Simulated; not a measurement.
# Ca_Al-Bi_N (−2) in a 72-atom cell of AlN (P6_3mc)

One charge state (−2) of a complex in AlN (P6_3mc), run in a cell of 72 host atoms with 1 Al and 1 N taken out and 1 Ca and 1 Bi put in.

Main program and level: unnamed code; plane-wave PAW DFT, r2SCAN; relaxation and single points of a defect supercell at fixed charge in a uniform background.

**1. Set-up**

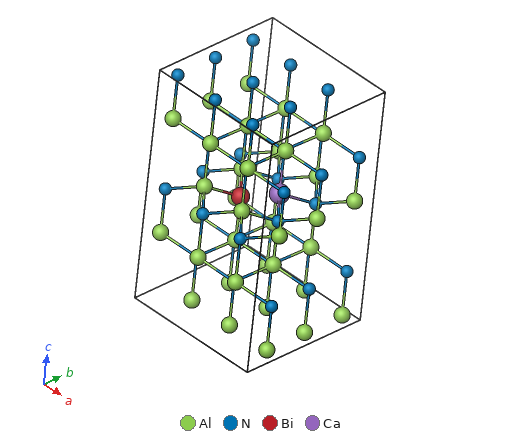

The starting structure, seen from a free direction (aluminium green, nitrogen blue, bismuth red, calcium purple).

The cell holds 72 atoms: 35 Al, 35 N, 1 Bi and 1 Ca. Cell: a = 9.320 Å, b = 9.320 Å, c = 9.956 Å, α = 90.0°, β = 90.0°, γ = 120.0°. It derives from AlN (space group P6_3mc). Nearest the centre at fractional (0.333, 0.500, 0.470): Ca34 at 0.94 Å, Bi11 at 0.94 Å, Al9 at 2.37 Å, N40 at 2.37 Å, Al2 at 2.39 Å, N43 at 2.39 Å, N35 at 2.39 Å, Al10 at 2.39 Å. The cell carries charge −2.

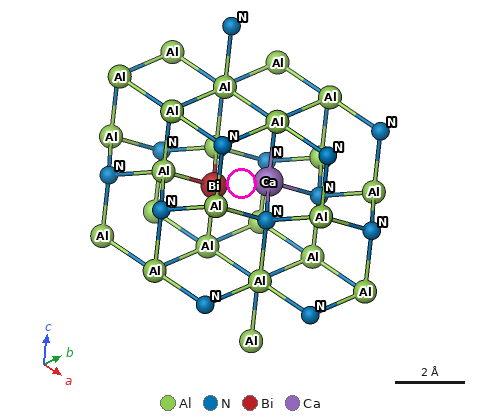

The atoms within 5 Å of the centre. A ring marks the centre wherever it is empty.

As a file:

```xyz
72
Lattice="9.3196 0.0000 0.0000 -4.6598 8.0710 0.0000 0.0000 0.0000 9.9565" Properties=species:S:1:pos:R:3 pbc="T T T"
Al    1.5533    0.8968    2.4852
Al    0.0000    1.7936    4.9743
N     1.5533    0.8968    4.3848
N     0.0000    1.7936    1.8957
Al    1.5533    0.8968    7.4634
Al    0.0000    1.7936    9.9525
N     1.5533    0.8968    9.3631
N     0.0000    1.7936    6.8739
Al    0.0000    3.5871    2.4852
Al   -1.5533    4.4839    4.9743
Bi    0.0000    3.5871    4.3848
N    -1.5533    4.4839    1.8957
Al    0.0000    3.5871    7.4634
Al   -1.5533    4.4839    9.9525
N     0.0000    3.5871    9.3631
N    -1.5533    4.4839    6.8739
Al   -1.5533    6.2774    2.4852
Al   -3.1065    7.1742    4.9743
N    -1.5533    6.2774    4.3848
N    -3.1065    7.1742    1.8957
Al   -1.5533    6.2774    7.4634
Al   -3.1065    7.1742    9.9525
N    -1.5533    6.2774    9.3631
N    -3.1065    7.1742    6.8739
Al    4.6598    0.8968    2.4852
Al    3.1065    1.7936    4.9743
N     4.6598    0.8968    4.3848
N     3.1065    1.7936    1.8957
Al    4.6598    0.8968    7.4634
Al    3.1065    1.7936    9.9525
N     4.6598    0.8968    9.3631
N     3.1065    1.7936    6.8739
Al    3.1065    3.5871    2.4852
Ca    1.5533    4.4839    4.9743
N     3.1065    3.5871    4.3848
N     1.5533    4.4839    1.8957
Al    3.1065    3.5871    7.4634
Al    1.5533    4.4839    9.9525
N     3.1065    3.5871    9.3631
N     1.5533    4.4839    6.8739
Al    1.5533    6.2774    2.4852
Al    0.0000    7.1742    4.9743
N     1.5533    6.2774    4.3848
N     0.0000    7.1742    1.8957
Al    1.5533    6.2774    7.4634
Al    0.0000    7.1742    9.9525
N     1.5533    6.2774    9.3631
N     0.0000    7.1742    6.8739
Al    7.7663    0.8968    2.4852
Al    6.2130    1.7936    4.9743
N     7.7663    0.8968    4.3848
N     6.2130    1.7936    1.8957
Al    7.7663    0.8968    7.4634
Al    6.2130    1.7936    9.9525
N     7.7663    0.8968    9.3631
N     6.2130    1.7936    6.8739
Al    6.2130    3.5871    2.4852
Al    4.6598    4.4839    4.9743
N     6.2130    3.5871    4.3848
N     4.6598    4.4839    1.8957
Al    6.2130    3.5871    7.4634
Al    4.6598    4.4839    9.9525
N     6.2130    3.5871    9.3631
N     4.6598    4.4839    6.8739
Al    4.6598    6.2774    2.4852
Al    3.1065    7.1742    4.9743
N     4.6598    6.2774    4.3848
N     3.1065    7.1742    1.8957
Al    4.6598    6.2774    7.4634
Al    3.1065    7.1742    9.9525
N     4.6598    6.2774    9.3631
N     3.1065    7.1742    6.8739
```

Known beforehand: the electronic dielectric constant, (4.49, 4.49, 4.72), and the static one, (8.15, 8.15, 9.65), computed on the host (DFPT, PBEsol, on the r2SCAN cell), and a cell off the functional's own equilibrium shifts the ionic part.

The cell's shortest repeat is 9.3 Å.

The run is spin-polarised, with the moment locked to 1 μB.

**2. Relaxing the atoms, r2SCAN**

Random displacements of about 0.05 Å break the site symmetry at the start, so that the relaxation can reach a distorted minimum if there is one. Forces are taken at one point at (¼, ¼, ¼). The cell holds 2 electrons more than the neutral one, with a uniform background that keeps it neutral on the whole. The electron count is odd, so at least one spin is unpaired; this run locks the moment at 1 μB.

Input file qm2_M1.relax/input.yaml:

```yaml
crystal:
  lattice:
    - [3.10652185, 3.0e-08, 0.0]
    - [-1.55326095, 2.69032682, 0.0]
    - [0.0, 0.0, 4.97823886]
  atoms:
    - { symbol: Al, position: [0.66666667, 0.33333333, 0.49920333] }
    - { symbol: Al, position: [0.33333333, 0.66666667, 0.99920333] }
    - { symbol: "N", position: [0.66666667, 0.33333333, 0.88079667] }
    - { symbol: "N", position: [0.33333333, 0.66666667, 0.38079667] }
  supercell: [3, 3, 2]
  defects:
    - { substitution: { at: 33, symbol: Ca } }
    - { substitution: { at: 10, symbol: Bi } }
total_charge: -2
basis:
  ecutwfc: 500
  xc_grid: 2
hamiltonian:
  xc: r2scan
  pseudopotentials: { kind: paw, paw: { folder: soft_1 } }
kpoints:
  mp_grid: { grid: [1, 1, 1], shift: [0.25, 0.25, 0.25] }
magnetization:
  spin_polarized: true
  initial_magnetization: 1
  spin_locking: { lock_magnetization: hard }
scf:
  occupations: { method: fixed }
  max_iter: 60
output:
  forces: true
  charged_corrections:
    epsilon: [4.49, 4.49, 4.72]
    static_epsilon: [8.15, 8.15, 9.65]
    defect_position: [0.333333, 0.5, 0.47]
relax:
  f_tol: 0.02
  max_steps: 80
  random_displacement: { amplitude: 0.05, seed: 9303 }
checkpoint:
  write: "../qm2_M1.relax.run"
  compress: false
  write_wavefunctions: true
  write_every: 100000
```

On the command line:

```
> dft run input.yaml --threads 4 --pin off --max-ram 7536MiB --backend cpu --events-out ev --progress --plain --runs-dir out
```

Numbers of over 12 decimals in the logs are rounded to 6 here.

The log of the run:

```text
[... repeated set-up lines and file paths are left out, and long positions are rounded to six places ...]
Warning: This run holds its total moment fixed (magnetization.spin_locking.lock_magnetization: hard) and mixes its density by anderson or broyden (scf.mixing.algorithm, typed or taken by auto). [...]
Engine: dft, aarch64-unknown-linux-gnu
Pseudopotentials: kind: paw
Pseudopotential: Al, paw, valence charge 3, recommended cutoff 500 eV (meta_gga), soft_1/Al.paw
Pseudopotential: N, paw, valence charge 5, recommended cutoff 500 eV (meta_gga), soft_1/N.paw
Pseudopotential: Bi, paw, valence charge 15, recommended cutoff 500 eV (meta_gga), soft_1/Bi.paw
Pseudopotential: Ca, paw, valence charge 10, recommended cutoff 500 eV (meta_gga), soft_1/Ca.paw
Functional definition: r2SCAN
  parameter k0 = 0.174
  parameter k1 = 0.065
  parameter a1 = 4.9479
  exchange = r2scan_x(k0 = k0, k1 = k1, a1 = a1)
  correlation = r2scan_c
Crystal: 72 atoms, lattice volume = 748.907 Å³
Basis set: ecut = 500 eV, 18913 PW (Γ), exchange–correlation on 144×144×150 points (8 copies of the dense FFT grid, shifted against one another)
Bands: 226, of which v1, the nominal top of the filled ones, is band 154 counted from 1 (153 counted from 0)
Symmetry: 1 space group operations
k-points: 1
Non-local potential: Al, projectors of the file, l = 0: 2, l = 1: 2, l = 2: 1
Non-local potential: N, projectors of the file, l = 0: 2, l = 1: 2, l = 2: 1
Non-local potential: Bi, projectors of the file, l = 0: 2, l = 1: 2, l = 2: 2, l = 3: 1
Non-local potential: Ca, projectors of the file, l = 0: 3, l = 1: 2, l = 2: 2
PAW form: soft (Blöchl's): semilocal exchange-correlation on the pseudo side does not see the compensation charge
PAW frozen core: Al, regenerated for the run's functional (the file was generated under x = pbe(κ = 0.804, μ = 0.219515), c = pbe(β = 0.066725))
PAW frozen core: N, regenerated for the run's functional (the file was generated under x = pbe(κ = 0.804, μ = 0.219515), c = pbe(β = 0.066725))
PAW frozen core: Bi, regenerated for the run's functional (the file was generated under x = pbe(κ = 0.804, μ = 0.219515), c = pbe(β = 0.066725))
PAW frozen core: Ca, regenerated for the run's functional (the file was generated under x = pbe(κ = 0.804, μ = 0.219515), c = pbe(β = 0.066725))
PAW one-centre angular grid: Al, 302 points (default); XC on 160 Gauss nodes
PAW one-centre angular grid: N, 302 points (default); XC on 160 Gauss nodes
PAW one-centre angular grid: Bi, 590 points (default); XC on 160 Gauss nodes
PAW one-centre angular grid: Ca, 302 points (default); XC on 160 Gauss nodes
Initial density: superposition of atomic densities (chi_scale 0.1, normalization cell, long waves kept (reshape's long-wave potential 0.49 eV rms))
Starting moments: Σ|m| = 1 μB on 72 of 72 sites
Initial wavefunctions: pseudopotential atomic-orbital guess
Functional: x = r2scan, c = r2scan; τ floored in thin density (d = 2e-4 eV/Å³)
SCF iter   1: F=—  HF=-46716.063048 eV  |F-HF|=—  |Δ(HF+E_count)|=         —  Δρ=6.65e-2 (↑6.65e-2 ↓6.34e-2)  dr2=2.09e2  dr2_τ=4.84e0  dr2_m=2.82e-1  M=1.000 μB ∫|m|=1.013 μB  β_m=1.20  ethr=3.10e-3  ⟨swp⟩=8.0  Hψ=2248  notcnv=0  defer=138
preconditioner: auto → Resta (q_TF=auto, 2.351 Å⁻¹)  ε∞=3.4  [insulator: Δε(μ)=0.057 eV  Ē_g=14.978 eV  n_scr=162 (ndim 8)  ℏωp=23.1 eV  f_vac=0.000  ε∞_Penn≈3.4]
spin=Collinear: Resta preconditioning applied to the charge; magnetization (m = ρ↑ − ρ↓) channel mixes plain (no charge-response kernel on spin).
SCF iter   2: F=—  HF=-46677.667987 eV  |F-HF|=—  |Δ(HF+E_count)|=    3.84e1  Δρ=3.54e-2 (↑3.44e-2 ↓3.54e-2)  dr2=5.37e1  dr2_τ=4.46e-1  dr2_m=3.17e-1  M=1.000 μB ∫|m|=1.025 μB  β_m=1.20  ethr=3.10e-3  ⟨swp⟩=7.5  Hψ=1292  notcnv=0  defer=140  κ⁻¹=1.0e0(r=1)
SCF iter   3: F=—  HF=-46671.806355 eV  |F-HF|=—  |Δ(HF+E_count)|=    5.86e0  Δρ=1.86e-2 (↑1.86e-2 ↓1.86e-2)  dr2=8.56e0  dr2_τ=9.26e-2  dr2_m=1.78e-1  M=1.000 μB ∫|m|=1.251 μB  β_m=1.20  ethr=3.10e-3  ⟨swp⟩=7.0  Hψ=828  notcnv=0  defer=140  κ⁻¹=1.1e-1(r=2)
SCF iter   4: F=—  HF=-46672.466086 eV  |F-HF|=—  |Δ(HF+E_count)|=   6.60e-1  Δρ=1.24e-2 (↑1.24e-2 ↓1.22e-2)  dr2=2.52e0  dr2_τ=3.30e-2  dr2_m=1.27e-2  M=1.000 μB ∫|m|=1.198 μB  β_m=1.20  ethr=2.79e-3  ⟨swp⟩=4.5  Hψ=642  notcnv=0  defer=140  κ⁻¹=1.3e-2(r=3)
SCF iter   5: F=—  HF=-46672.594245 eV  |F-HF|=—  |Δ(HF+E_count)|=   1.28e-1  Δρ=5.63e-3 (↑5.43e-3 ↓5.63e-3)  dr2=5.61e-1  dr2_τ=8.33e-3  dr2_m=4.11e-3  M=1.000 μB ∫|m|=1.154 μB  β_m=1.20  ethr=8.22e-4  ⟨swp⟩=3.5  Hψ=446  notcnv=0  defer=141  κ⁻¹=3.7e-3(r=4)
SCF iter   6: F=—  HF=-46672.640255 eV  |F-HF|=—  |Δ(HF+E_count)|=   4.60e-2  Δρ=1.87e-3 (↑1.87e-3 ↓1.86e-3)  dr2=1.28e-1  dr2_τ=9.40e-4  dr2_m=7.72e-4  M=1.000 μB ∫|m|=1.131 μB  β_m=1.20  ethr=1.83e-4  ⟨swp⟩=4.0  Hψ=485  notcnv=0  defer=142  κ⁻¹=6.6e-4(r=5)
SCF iter   7: F=—  HF=-46672.650197 eV  |F-HF|=—  |Δ(HF+E_count)|=   9.94e-3  Δρ=7.06e-4 (↑6.58e-4 ↓7.06e-4)  dr2=1.05e-2  dr2_τ=1.43e-4  dr2_m=5.35e-4  M=1.000 μB ∫|m|=1.122 μB  β_m=1.20  ethr=4.16e-5  ⟨swp⟩=6.0  Hψ=551  notcnv=0  defer=141  κ⁻¹=1.8e-4(r=6)
SCF iter   8: F=—  HF=-46672.657545 eV  |F-HF|=—  |Δ(HF+E_count)|=   7.35e-3  Δρ=4.10e-4 (↑4.10e-4 ↓3.96e-4)  dr2=4.66e-3  dr2_τ=4.25e-5  dr2_m=1.24e-4  M=1.000 μB ∫|m|=1.124 μB  β_m=1.20  ethr=3.43e-6  ⟨swp⟩=5.5  Hψ=588  notcnv=0  defer=141  κ⁻¹=2.3e-5(r=7)
SCF iter   9: F=—  HF=-46672.657936 eV  |F-HF|=—  |Δ(HF+E_count)|=   3.91e-4  Δρ=2.91e-4 (↑2.91e-4 ↓2.80e-4)  dr2=1.85e-3  dr2_τ=2.04e-5  dr2_m=9.87e-6  M=1.000 μB ∫|m|=1.127 μB  β_m=1.20  ethr=1.52e-6  ⟨swp⟩=4.5  Hψ=683  notcnv=0  defer=143  κ⁻¹=3.7e-6(r=8)
SCF iter  10: F=—  HF=-46672.658156 eV  |F-HF|=—  |Δ(HF+E_count)|=   2.20e-4  Δρ=1.35e-4 (↑1.31e-4 ↓1.35e-4)  dr2=3.54e-4  dr2_τ=4.51e-6  dr2_m=5.81e-6  M=1.000 μB ∫|m|=1.129 μB  β_m=1.20  ethr=6.03e-7  ⟨swp⟩=4.5  Hψ=628  notcnv=0  defer=141  κ⁻¹=4.1e-6(r=8)
SCF iter  11: F=—  HF=-46672.658282 eV  |F-HF|=—  |Δ(HF+E_count)|=   1.27e-4  Δρ=4.92e-5 (↑4.73e-5 ↓4.92e-5)  dr2=6.51e-5  dr2_τ=5.57e-7  dr2_m=1.76e-6  M=1.000 μB ∫|m|=1.128 μB  β_m=1.20  ethr=1.15e-7  ⟨swp⟩=3.0  Hψ=649  notcnv=0  defer=141  κ⁻¹=9.1e-6(r=8)
SCF iter  12: F=—  HF=-46672.658299 eV  |F-HF|=—  |Δ(HF+E_count)|=   1.69e-5  Δρ=2.10e-5 (↑2.08e-5 ↓2.10e-5)  dr2=1.32e-5  dr2_τ=1.09e-7  dr2_m=1.69e-7  M=1.000 μB ∫|m|=1.128 μB  β_m=1.20  ethr=2.12e-8  ⟨swp⟩=2.5  Hψ=616  notcnv=0  defer=141  κ⁻¹=7.4e-6(r=8)
[...]
relax step   9: F+E_penalty+E_count = -46700.27981079 eV  Δ(F+E_penalty+E_count) = -3.194e-3 eV  max|allowed force component| = 3.954e-2 eV/Å  Δτ_max = 0.0083 Å  (7 SCF iters, dr2 threshold 7.59e-7 eV, accepted)
relax step  10: F+E_penalty+E_count = -46700.28063232 eV  Δ(F+E_penalty+E_count) = -8.215e-4 eV  max|allowed force component| = 2.246e-2 eV/Å  Δτ_max = 0.0090 Å  (8 SCF iters, accepted)
SCF iter   1: F=—  HF=-46700.281121 eV  |F-HF|=—  |Δ(HF+E_count)|=         —  Δρ=7.39e-5 (↑7.39e-5 ↓7.33e-5)  dr2=2.16e-4  dr2_τ=2.31e-4  dr2_m=5.23e-7  M=1.000 μB ∫|m|=1.110 μB  β_m=1.20  ethr=6.08e-7  ⟨swp⟩=5.0  Hψ=898  notcnv=0  defer=141
SCF iter   2: F=—  HF=-46700.281334 eV  |F-HF|=—  |Δ(HF+E_count)|=   2.13e-4  Δρ=5.38e-5 (↑5.38e-5 ↓5.36e-5)  dr2=1.06e-4  dr2_τ=5.83e-7  dr2_m=1.73e-8  M=1.000 μB ∫|m|=1.110 μB  β_m=1.20  ethr=7.03e-8  ⟨swp⟩=2.0  Hψ=775  notcnv=0  defer=141  κ⁻¹=1.0e0(r=1)
SCF iter   3: F=—  HF=-46700.281329 eV  |F-HF|=—  |Δ(HF+E_count)|=   5.53e-6  Δρ=2.66e-5 (↑2.64e-5 ↓2.66e-5)  dr2=2.03e-5  dr2_τ=1.74e-7  dr2_m=1.04e-8  M=1.000 μB ∫|m|=1.110 μB  β_m=1.20  ethr=3.46e-8  ⟨swp⟩=2.0  Hψ=624  notcnv=0  defer=133  κ⁻¹=1.3e-1(r=2)
SCF iter   4: F=—  HF=-46700.280777 eV  |F-HF|=—  |Δ(HF+E_count)|=   5.51e-4  Δρ=1.17e-5 (↑1.16e-5 ↓1.17e-5)  dr2=2.74e-6  dr2_τ=3.49e-8  dr2_m=3.12e-9  M=1.000 μB ∫|m|=1.110 μB  β_m=1.20  ethr=6.62e-9  ⟨swp⟩=2.0  Hψ=626  notcnv=0  defer=133  κ⁻¹=2.6e-3(r=3)
SCF iter   5: F=—  HF=-46700.280778 eV  |F-HF|=—  |Δ(HF+E_count)|=   2.16e-7  Δρ=3.97e-6 (↑3.97e-6 ↓3.96e-6)  dr2=3.46e-7  dr2_τ=4.27e-9  dr2_m=2.22e-9  M=1.000 μB ∫|m|=1.110 μB  β_m=1.20  ethr=8.92e-10  ⟨swp⟩=2.0  Hψ=626  notcnv=0  defer=133  κ⁻¹=3.5e-4(r=4)
SCF iter   6: F=-46700.280778 eV  HF=-46700.280778 eV  |F-HF|=1.31e-8  |Δ(HF+E_count)|=   7.77e-8  Δρ=1.66e-6 (↑1.64e-6 ↓1.66e-6)  dr2=5.81e-8  dr2_τ=7.46e-10  dr2_m=3.55e-10  M=1.000 μB ∫|m|=1.110 μB  ethr=3.26e-11  ⟨swp⟩=3.5  Hψ=1075  notcnv=0
SCF 11 converged in 6 iterations: F = -46700.280778 eV  dr2 = 5.81e-8
relax step  11: F+E_penalty+E_count = -46700.28077759 eV  Δ(F+E_penalty+E_count) = -1.453e-4 eV  max|allowed force component| = 1.591e-2 eV/Å  Δτ_max = 0.0034 Å  (6 SCF iters, accepted)
NSCF: frozen V_eff on 1 k-points
the band table was solved once a step of the walk had ended and its energy, with any forces and stress, was formed, with the checks that follow a solve (2397 applications of the Hamiltonian). They found nothing against the state; [...]
iter 1 solved again at ethr=1.89e-11 eV; its pass at ethr=3.10e-3 eV (dr2=5.82e-8 eV) is discarded
SCF iter   1: F=—  HF=-46700.280778 eV  |F-HF|=—  |Δ(HF+E_count)|=         —  Δρ=1.66e-6 (↑1.64e-6 ↓1.66e-6)  dr2=5.81e-8  dr2_τ=7.45e-10  dr2_m=3.55e-10  M=1.000 μB ∫|m|=1.110 μB  β_m=1.20  ethr=1.89e-11  ⟨swp⟩=1.0  Hψ=1254  notcnv=0
SCF iter   2: F=-46700.280778 eV  HF=-46700.280778 eV  |F-HF|=1.09e-8  |Δ(HF+E_count)|=   9.79e-9  Δρ=1.20e-6 (↑1.20e-6 ↓1.20e-6)  dr2=3.08e-8  dr2_τ=3.44e-10  dr2_m=1.19e-11  M=1.000 μB ∫|m|=1.110 μB  ethr=1.89e-11  ⟨swp⟩=2.5  Hψ=768  notcnv=0
SCF 12 converged in 2 iterations: F = -46700.280778 eV  dr2 = 3.08e-8
NSCF: frozen V_eff on 1 k-points
the band table was solved once a step of the walk had ended and its energy, with any forces and stress, was formed, with the checks that follow a solve (1583 applications of the Hamiltonian). They found nothing against the state; [...]
SCF converged after 2 iterations
Stability not checked: this state was not tested for a lower state beside it, because the mixer in use, unlike msr1, does not test its closes by its own steps (another_mixer; see scf.mixing.algorithm and scf.lower_state_search)
Magnetization: 1.0000 μB (154.0000 up, 153.0000 down)
Absolute magnetization: 1.1149 μB (∫|ρ↑−ρ↓|, with the PAW one-centre terms)
Spin contamination: 0.0035 ħ² per cell (⟨S²⟩ above its minimum at these occupations)
Per-site moments (μB) at R_I (Å): [(0.00109124, 0.767082), (0.033887, 0.770424), (0.054516, 0.758542), [... 69 left out ...]
Free energy (F): -46700.280778 eV
Harris-Foulkes:  -46700.280778 eV  (|F-HF|=1.09e-8)
Internal energy: -46700.280778 eV  (E = F + TS)
E sigma→0 (E₀):  -46700.280778 eV
Fermi energy:    11.207331 (↑ 11.207331, ↓ 9.838915) eV
--- Per-component energies (eV) ---
  E_band       = 360.098829
  E_kinetic    = 6128.631754
  E_local      = -9494.359508  (includes V_loc(G=0)·N_el)
  E_nonlocal   = 2038.954405
  E_hartree    = 3599.112765
  E_xc         = -3677.014847
  E_vxc        = -4501.372749  (∫ρ·V_xc dr)
  E_paw        = -32747.186771  (= ΣΔE_a)
  E_vpaw       = -1252.198384  (= ΣTr[D̂ρ^β])
  E_aug_tail   = 0.000331  (compensation charges beyond the density's cutoff)
  E_vtau       = 242.218649  (kinetic-family band-sum trace: ∫τ·v_τ [+ j·A + Jᵃ·Aᵃ] dr)
  E_ewald      = -12545.935052
  E_core_change = -2.483855  (= ΣΔE_core)
  E_smearing   = -0.000000  (= −TS)
  E_closure    = 0.000000  (closes the sum)
  E_deformation_potential = -36.057952  (in the stress; not in F)
  Σ components = -46700.280778   (vs F -46700.280778, Δ=0.00e0)
--- Forces (eV/Å), atoms counted from 1 ---
  atom   1  Al     0.00217706    -0.00033026     0.00078124
  atom   2  Al     0.00101707     0.00165326     0.00374378
  [... 6 atoms left out ...]
  atom   9  Al     0.00021986     0.00117951     0.01574199
  atom  10  Al    -0.00159925     0.00376625     0.00193473
  atom  11  Bi     0.00203181     0.00094913    -0.00319230
  [... 1 atom left out ...]
  atom  13  Al     0.00168000     0.00113737     0.00949888
  [... 20 atoms left out ...]
  atom  34  Ca    -0.00399209    -0.00133587     0.00369190
  atom  35  N      0.00135254    -0.00061030    -0.00362738
  atom  36  N     -0.00099038    -0.00157192    -0.00573492
  [... 3 atoms left out ...]
  atom  40  N      0.00006510     0.00026363    -0.00208575
  [... 2 atoms left out ...]
  atom  43  N      0.00109756     0.00190993    -0.00125423
  [... 29 atoms left out ...]
  max |Σ_I F_I| component: 1.23e-2 eV/Å
--- Charged-cell corrections in eV (Makov–Payne, q = -2.000 e, ε = [8.150, 8.150, 9.650]) ---
  F (periodic)     = -46700.280778  (uncorrected; the corrections below are reported, never added to it)
  E_corr1          = +1.051110  (monopole, q²α_M/2ε̄L, of the cell on which ε is isotropic)
  F Makov-Payne    = -46699.229668  (F + E_corr1; no measured alignment; for a localised charge, not one spread in a band: unchecked)
  no potential alignment in this run, which stands beside a crystal: run the host's input off dft write-host-input, and read the two finished runs by dft place-levels (neither reads a slab, a wire or a sheet, whose cell leaves a vacuum)
--- Band table (eV) ---
  k-point 0 ↑: bands = ["-30.9917", "-12.1232", "-11.8796", "-11.8585", [... 218 left out ...] "18.4934", "18.5770", "18.6860", "18.7963"]
  k-point 0 ↓: bands = ["-30.9917", "-12.1231", "-11.8797", "-11.8586", [... 218 left out ...] "18.5391", "18.6020", "18.7080", "18.8250"]
--- Relaxed structure (11 steps of the walk, 11 accepted, 0 SCFs on fresh bases) ---
  F+E_penalty+E_count = -46700.28077759 eV   max|allowed force component| = 1.591e-2 eV/Å
  atoms:
    - { symbol: Al, position: [0.219087, 0.109520, 0.247398] }
    - { symbol: Al, position: [0.089067, 0.172814, 0.518081] }
    [... 6 atoms left out ...]
    - { symbol: Al, position: [0.227684, 0.446101, 0.193412] }
    - { symbol: Al, position: [0.101431, 0.573376, 0.513735] }
    - { symbol: Bi, position: [0.269027, 0.459597, 0.442165] }
    [... 1 atom left out ...]
    - { symbol: Al, position: [0.216766, 0.442319, 0.748141] }
    [... 20 atoms left out ...]
    - { symbol: Ca, position: [0.567413, 0.619995, 0.548197] }
    - { symbol: N, position: [0.578621, 0.426717, 0.425089] }
    - { symbol: N, position: [0.458796, 0.561718, 0.165952] }
    [... 3 atoms left out ...]
    - { symbol: N, position: [0.446136, 0.556075, 0.753806] }
    [... 2 atoms left out ...]
    - { symbol: N, position: [0.587404, 0.823947, 0.427890] }
    [... 29 atoms left out ...]
```

The job ended after 6 min (4 threads of Arm Neoverse V1, shared host; peak memory 2.8 GiB; 24 min of CPU time).

(Part 1 of 2 ends here.)

[Logs are printed without paths, hosts, clocks, repeated set-up lines and the standing remarks that a program may print on its own settings, such as how far it seeks lower states.]

[Hosts, paths, dates, database ids (printed as entryN), source tags and the programs' standing remarks are cut or masked in the printed files.]

[A defect's name tells the site on which it was built; relaxed atoms can leave that site.]

[For some hosts the program warned that the k-mesh of the response run may be too coarse for force constants and the static dielectric constant; such warnings are not shown here.]
